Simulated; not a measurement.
# SnO: a line through a two-coordinate scan, part 2 of 2

One line of a two-coordinate grid on SnO (Pmn2_1, No. 31; 4 atoms in the cell): equal normal strain along x and y is varied, at engineering shear strain xy = −4 %.

DFT LDA+D3(BJ), scalar-relativistic, plane waves, PAW.

## (8) The run at (−4 %, 11.0 %)

File input.yaml:

```yaml
crystal:
  lattice:
    - [3.62770804, -0.0653641088, 0.0]
    - [-0.1112509042, 6.1744251832, 0.0]
    - [0.0, 0.0, 3.5275348367]
  atoms:
    - { symbol: Sn, position: [0.0, 0.2436854537, 0.5469867695] }
    - { symbol: Sn, position: [0.5, 0.7563145463, 0.0469867695] }
    - { symbol: O, position: [0.0, 0.8761762596, 0.7030142305] }
    - { symbol: O, position: [0.5, 0.1238237404, 0.2030142305] }
basis:
  ecutwfc: 520.0
kpoints:
  mp_grid: { grid: [8, 6, 8] }
hamiltonian:
  xc: lda
  pseudopotentials: { kind: paw, paw: { folder: soft_1 } }
  dispersion: d3bj
scf:
  occupations: { method: gaussian, width: 0.05 }
output:
  forces: true
  stress: true
  eigenvalues: true
  write_density: true
  write_potential: true
  elf: true
  volumetric_format: npy
```

Launch:

```sh
> dft run input.yaml --threads 1 --pin off --max-ram 2048MiB --backend cpu --events-out ev --progress --plain --runs-dir out
```

Output (excerpt; [...] marks lines left out):

```text
Warning: <dir> the record states the generating functional pbe (its physics header spells it `PBE`), which answers neither for hamiltonian.xc's functional nor for the lda family's — results may be inconsistent (PPs are generated against a specific XC)
[...]
Warning: the engine holds no damping parameters fitted to this dispersion correction and functional, so the run takes those fitted to pbe (hamiltonian.dispersion, under Limitations)
Warning: RAYON_NUM_THREADS=1 ignored (pool sized by the plan → 1); use --threads N
[...]
Pseudopotentials: kind: paw
Pseudopotential: Sn, paw, valence charge 14, recommended cutoff 420 eV (normal), <dir>
Pseudopotential: O, paw, valence charge 6, recommended cutoff 420 eV (normal), <dir>
Functional definition: SPW92
[...]
Crystal: 4 atoms, lattice volume = 78.988 Å³
Basis set: ecut = 520 eV, 2135 PW (Γ)
Bands: 24, of which v1, the nominal top of the filled ones, is band 20 counted from 1 (19 counted from 0)
Symmetry: 2 space group operations
Space group: P21 (ITA 4), of the structure as read, at distance tolerance 4.3e-5 Å
k-points: 130 of 384 (time reversal used)
[...]
SCF iter   1: F=—  HF=-12870.359055 eV  |F-HF|=—  |Δ(HF+E_count)|=         —  Δρ=6.66e-2  dr2=4.53e0  ethr=3.10e-3  ⟨swp⟩=6.0  Hψ=14990  notcnv=0
[...]
SCF iter   8: F=-12869.489130 eV  HF=-12869.489130 eV  |F-HF|=1.12e-9  |Δ(HF+E_count)|=   1.45e-8  Δρ=1.57e-6  dr2=1.65e-9  ethr=1.51e-10  ⟨swp⟩=7.2  Hψ=21791  notcnv=0
[...]
SCF converged after 8 iterations
Free energy (F): -12869.489130 eV
[...]
E sigma→0 (E₀):  -12869.489130 eV
Fermi energy:    7.496188 eV
[...]
--- Forces (eV/Å), atoms counted from 1 ---
  atom   1  Sn     0.00237894    -2.48188088    -0.49192067
  atom   2  Sn    -0.00237894     2.48188088    -0.49192067
  atom   3  O     -0.19388970     0.16078512     0.49193109
  atom   4  O      0.19388970    -0.16078512     0.49193109
[...]
--- Stress (GPa, compression-positive) ---
      -19.319920       0.996755       0.000000
        0.996755     -18.614644       0.000000
        0.000000       0.000000     -10.088529
  P = ⅓ Tr σ = -16.0077 GPa (-160.077 kbar)
--- Band table (eV; the first three rows and the last of 130) ---
  k-point 0: bands = ["-13.7534", "-13.7163", "-13.6994", "-13.6153", "-13.6078", "-13.6002", "-13.5694", "-13.5589", "-13.5444", "-13.5208", "-10.3796", "-9.0322", "0.5468", "0.8074", "3.5291", "3.5839", "4.5681", "4.9407", "5.7015", "6.9942", "9.5730", "11.6249", "12.7795", "13.1815"]
[...]
```

It took 96 s on 1 thread of Arm Neoverse N1, shared host; peak memory 0.47 GiB.

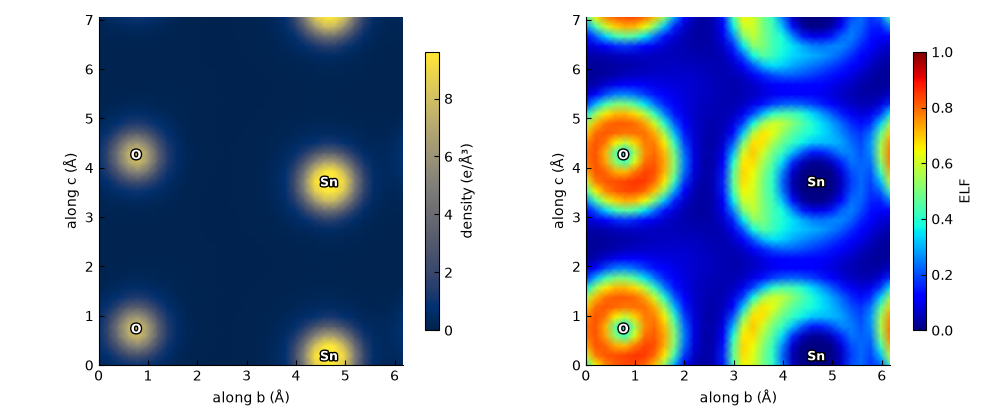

Density (left) and ELF (right) in a lattice plane of the grid's cell (edges 6.18 and 3.53 Å, at 0.500 of the third edge), which holds Sn and O. Only atoms in the plane are labelled; the density scale stops at 9.61 e/Å³. Both are smooth fields of the valence electrons: close to the nuclei they are not physical.

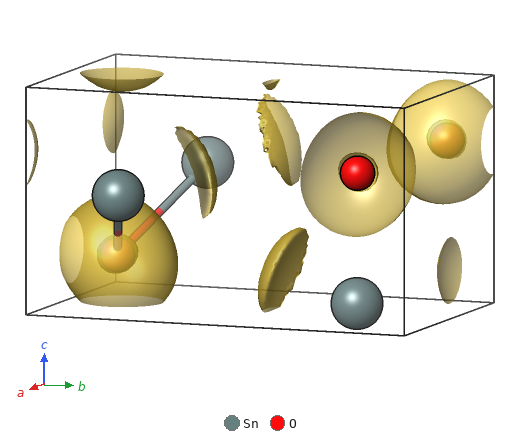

Surface of ELF = 0.64, drawn in one cell.

The highest ELF values outside the cores: 0.85 in the shell around O, 0.6 Å from O; 0.70 beside Sn, off the lines to its neighbours, 1.4 Å from Sn.

That is 267 meV/atom from the zero.

## (9) Changed: scf.algorithm direct_min, ecutwfc left out

input.yaml, as its differences from that of step 8:

```diff
@@ -10,4 +10,2 @@
     - { symbol: O, position: [0.5, 0.1238237404, 0.2030142305] }
-basis:
-  ecutwfc: 520.0
 kpoints:
@@ -20,9 +18,6 @@
   occupations: { method: gaussian, width: 0.05 }
+  algorithm: direct_min
 output:
   forces: true
+  eigenvalues: true
   stress: true
-  eigenvalues: true
-  write_density: true
-  write_potential: true
-  elf: true
-  volumetric_format: npy
```

Launch:

```sh
> dft run input.yaml --threads 1 --pin off --max-ram 2048MiB --backend cpu --events-out ev --progress --plain --runs-dir out
```

Output:

```text
Warning: <dir> the record states the generating functional pbe (its physics header spells it `PBE`), which answers neither for hamiltonian.xc's functional nor for the lda family's — results may be inconsistent (PPs are generated against a specific XC)
Warning: <dir> the record states the generating functional pbe (its physics header spells it `PBE`), which answers neither for hamiltonian.xc's functional nor for the lda family's — results may be inconsistent (PPs are generated against a specific XC)
Warning: the engine holds no damping parameters fitted to this dispersion correction and functional, so the run takes those fitted to pbe (hamiltonian.dispersion, under Limitations)
Warning: RAYON_NUM_THREADS=1 ignored (pool sized by the plan → 1); use --threads N
Engine: dft, aarch64-unknown-linux-gnu
Pseudopotentials: kind: paw
Pseudopotential: Sn, paw, valence charge 14, recommended cutoff 420 eV (normal), <dir>
Pseudopotential: O, paw, valence charge 6, recommended cutoff 420 eV (normal), <dir>
Functional definition: SPW92
  exchange = slater_x
  correlation = pw_c
Crystal: 4 atoms, lattice volume = 78.988 Å³
Basis set: ecut = 420 eV, 1539 PW (Γ)
Bands: 24, of which v1, the nominal top of the filled ones, is band 20 counted from 1 (19 counted from 0)
Symmetry: 2 space group operations
Space group: P21 (ITA 4), of the structure as read, at distance tolerance 4.3e-5 Å
k-points: 130 of 384 (time reversal used)
Non-local potential: Sn, projectors of the file, l = 0: 2, l = 1: 2, l = 2: 2, l = 3: 1
Non-local potential: O, projectors of the file, l = 0: 2, l = 1: 2, l = 2: 1
PAW form: soft (Blöchl's): semilocal exchange-correlation on the pseudo side does not see the compensation charge
PAW frozen core: Sn, regenerated for the run's functional, and the local potential with it (the file was generated under x = pbe(κ = 0.804, μ = 0.2195149727645171), c = pbe(β = 0.06672455060314922))
PAW frozen core: O, regenerated for the run's functional, and the local potential with it (the file was generated under x = pbe(κ = 0.804, μ = 0.2195149727645171), c = pbe(β = 0.06672455060314922))
PAW one-centre angular grid: Sn, 590 points (default); XC on 64 Gauss nodes
PAW one-centre angular grid: O, 110 points (default); XC on 64 Gauss nodes
Initial density: superposition of atomic densities (chi_scale 0.1, normalization cell, long waves kept (reshape's long-wave potential 0.50 eV rms))
Initial wavefunctions: pseudopotential atomic-orbital guess
Functional: x = slater, c = lda
iter 1 solved again at ethr=1.08e-2 eV; its pass at ethr=1.00e-1 eV (dr2=4.33e0 eV) is discarded
SCF iter   1: F=—  HF=-12870.336920 eV  |F-HF|=—  |Δ(HF+E_count)|=         —  Δρ=6.60e-2  dr2=4.40e0  ethr=1.08e-2  ⟨swp⟩=2.2  Hψ=14790  notcnv=0
preconditioner: auto → none  [insulator: Δε(μ)=0.790 eV  Ē_g=17.247 eV  σ=0.050 eV  W_gap=1.00  n_scr=16 (ndim 8)  ℏωp=26.4 eV  f_vac=0.000  D(μ)=0.00/eV (n_scr^D=0)  ε∞_Penn≈3.3]
SCF iter   2: F=—  HF=-12869.908296 eV  |F-HF|=—  |Δ(HF+E_count)|=   4.29e-1  Δρ=4.23e-2  dr2=1.75e0  ethr=1.08e-2  ⟨swp⟩=4.6  Hψ=9918  notcnv=0  defer=39
iter 3 solved again at ethr=8.05e-5 eV; its pass at ethr=4.38e-3 eV (dr2=3.22e-2 eV) is discarded
SCF iter   3: F=—  HF=-12869.493385 eV  |F-HF|=—  |Δ(HF+E_count)|=   4.15e-1  Δρ=9.67e-3  dr2=5.49e-2  ethr=8.05e-5  ⟨swp⟩=5.3  Hψ=16675  notcnv=0  defer=64
eigensolver tolerance schedule calibrated: the retry pair's looser diagonalisation under-reported the residual by θ = 0.41 (0.24/decade); ethr = c·dr2/N_el runs at the constant in force after the calibration composes with the one it found (an armed cap, an earlier calibration), c = 1.8e-2
SCF iter   4: F=—  HF=-12869.478056 eV  |F-HF|=—  |Δ(HF+E_count)|=   1.53e-2  Δρ=3.60e-4  dr2=8.24e-5  ethr=2.42e-5  ⟨swp⟩=3.5  Hψ=7856  notcnv=0  defer=41
SCF iter   5: F=—  HF=-12869.478058 eV  |F-HF|=—  |Δ(HF+E_count)|=   1.93e-6  Δρ=3.98e-5  dr2=1.50e-6  ethr=3.63e-8  ⟨swp⟩=4.4  Hψ=10828  notcnv=0  defer=2
SCF iter   6: F=—  HF=-12869.478057 eV  |F-HF|=—  |Δ(HF+E_count)|=   6.19e-7  Δρ=9.61e-6  dr2=9.78e-8  ethr=6.64e-10  ⟨swp⟩=4.1  Hψ=9376  notcnv=0  defer=2
SCF iter   7: F=-12869.478057 eV  HF=-12869.478057 eV  |F-HF|=1.28e-8  |Δ(HF+E_count)|=   3.82e-8  Δρ=3.99e-6  dr2=1.33e-8  ethr=4.31e-11  ⟨swp⟩=4.0  Hψ=9048  notcnv=0  defer=1
SCF 1 converged in 7 iterations: F = -12869.478057 eV  dr2 = 1.33e-8
  Residual-converged pass: ⟨swp⟩=3.0  Hψ=6063  notcnv=0  max |occ|·‖R‖ = 6.7e-6 eV (tolerance 6.7e-6 eV)  dr2=1.36e-8  dr2_onsite=1.09e-9  max |Δocc| = 3.5e-50
SCF converged after 7 iterations
Stability not checked: this state was not tested for a lower state beside it, because a direct minimisation reached the state, and no test of it is asked (direct_minimisation; see scf.lower_state_search)
Free energy (F): -12869.478057 eV
Harris-Foulkes:  -12869.478057 eV  (|F-HF|=1.28e-8)
Internal energy: -12869.478057 eV  (E = F + TS)
E sigma→0 (E₀):  -12869.478057 eV
Fermi energy:    7.496003 eV
--- Per-component energies (eV) ---
  E_band       = -250.095835
  E_kinetic    = 660.437600
  E_local      = -3077.304884  (includes V_loc(G=0)·N_el)
  E_nonlocal   = 406.414280
  E_hartree    = 1416.075098
  E_xc         = -387.285735
  E_vxc        = -338.549686  (∫ρ·V_xc dr)
  E_paw        = -8749.764882  (= ΣΔE_a)
  E_vpaw       = -733.245298  (= ΣTr[D̂ρ^β])
  E_aug_tail   = 0.002115  (compensation charges beyond the density's cutoff)
  E_ewald      = -3138.251125
  E_disp       = -0.844150  (pairwise vdW)
  E_core_change = 1.043625  (= ΣΔE_core)
  E_smearing   = -0.000000  (= −TS)
  E_closure    = 0.000000  (closes the sum)
  Σ components = -12869.478057   (vs F -12869.478057, Δ=0.00e0)
--- Forces (eV/Å), atoms counted from 1 ---
  atom   1  Sn     0.00233707    -2.48152217    -0.49186010
  atom   2  Sn    -0.00233707     2.48152217    -0.49186010
  atom   3  O     -0.19391317     0.16179044     0.49185310
  atom   4  O      0.19391317    -0.16179044     0.49185310
  max |Σ_I F_I| component: 1.40e-5 eV/Å
--- Stress (GPa, compression-positive) ---
      -19.323867       0.996445       0.000000
        0.996445     -18.616657       0.000000
        0.000000       0.000000     -10.095261
  P = ⅓ Tr σ = -16.0119 GPa (-160.119 kbar)
--- Band table (eV; the first three rows and the last of 130) ---
  k-point 0: bands = ["-13.7531", "-13.7160", "-13.6992", "-13.6150", "-13.6075", "-13.5999", "-13.5692", "-13.5586", "-13.5442", "-13.5205", "-10.3805", "-9.0333", "0.5466", "0.8074", "3.5289", "3.5838", "4.5681", "4.9407", "5.7014", "6.9941", "9.5724", "11.6249", "12.7793", "13.1815"]
  k-point 1: bands = ["-13.7516", "-13.7074", "-13.6839", "-13.6191", "-13.6122", "-13.6031", "-13.5707", "-13.5571", "-13.5476", "-13.5216", "-10.3083", "-9.0567", "0.5414", "0.8824", "3.3634", "3.6636", "4.5426", "4.9509", "5.8346", "6.8921", "9.7405", "10.9221", "12.6400", "12.9424"]
  k-point 2: bands = ["-13.7448", "-13.6938", "-13.6495", "-13.6289", "-13.6235", "-13.6080", "-13.5729", "-13.5554", "-13.5511", "-13.5249", "-10.1089", "-9.1375", "0.5364", "1.0056", "3.1260", "3.9188", "4.5240", "4.9459", "6.0882", "6.5708", "9.6902", "9.9748", "11.1963", "13.1265"]
  k-point 129: bands = ["-13.7790", "-13.7790", "-13.6317", "-13.6317", "-13.5899", "-13.5899", "-13.5680", "-13.5680", "-13.5219", "-13.5219", "-9.2036", "-9.2036", "1.0673", "1.0673", "3.4126", "3.4126", "3.7066", "3.7066", "6.1688", "6.1688", "9.2503", "9.2503", "10.8171", "10.8171"]
```

It took 2.6 min on 1 thread of Arm Neoverse N1, shared host; peak memory 0.72 GiB.

| run | ending | energy change | pressure (GPa) | gap (eV) | force (eV/Å) | cycles | time |
| --- | --- | --- | --- | --- | --- | --- | --- |
| step 8 | converged | 0 | -16.0 | 1.01 | 2.53 | 8 | 96 s |
| variant | converged | +2.8 meV/atom | -16.0 | 1.01 | 2.53 | 7 | 2.6 min |

Changing the solver and cutoff moves the energy by +2.8 meV/atom.

## (10) What came out

The summary covers parts 1 to 2.

```
equal normal strain along x and y (%)  step  energy (meV/atom)  slope (meV/atom per %)  pressure (GPa)  band gap on the k-mesh (eV)  largest force on an atom (eV/Å)
                                −11.0     3                464                     −97              49                         0.71                             5.69
                                 −5.5     4                103                     −39              18                         0.83                             2.33
                                  0.0     5                3.3                       0               0                         1.00                             0.18
                                  5.5     7                 78                      25             −10                         1.07                             1.53
                                 11.0     8                267                      42             −16                         1.01                             2.53
```

Energies count from the relaxed crystal. Slopes come from the forces (and the stress, where the cell changes), not from differences of energies.

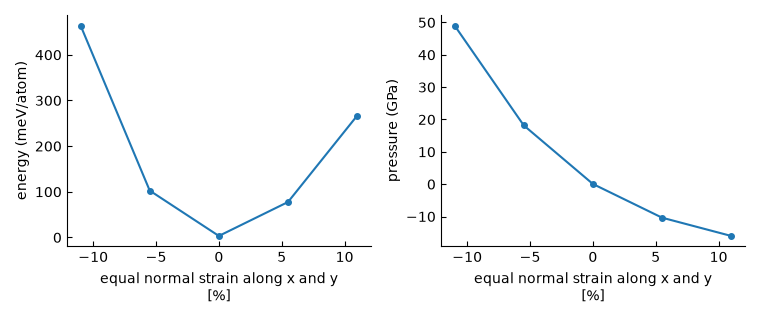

Energy and pressure along the line.

| run | outcome |
| --- | --- |
| step 6, run with symmetry.detect false, ecutwfc 18.4 Ry (against step 5) | +872.6 meV/atom; the pressure goes from 0.1 to -2.1 GPa; the gap on the mesh goes from 1.00 to 0.97 eV |
| step 9, run with scf.algorithm direct_min, ecutwfc left out (against step 8) | +2.8 meV/atom |

Along the line the energy is lowest at 0.0 %, 3.3 meV/atom from the zero. A fit to energies and slopes at the lowest point and its two neighbours puts the minimum at 0.03 %, with a curvature of about 5.6 meV/atom per %². Divided by the reference volume, that is a stiffness of about 560 GPa for this pattern of strain, with the ions clamped. The well is lopsided: two grid steps out, the energy rises by 461 meV/atom towards smaller values and 263 meV/atom towards larger ones. The highest point computed, at −11.0 %, lies 461 meV/atom above the lowest. This is one cut through a surface in two coordinates; the map's lowest point lies off it.

These are semilocal Kohn-Sham gaps, which aren't the measured quantity. Such gaps usually fall short of the measured ones.
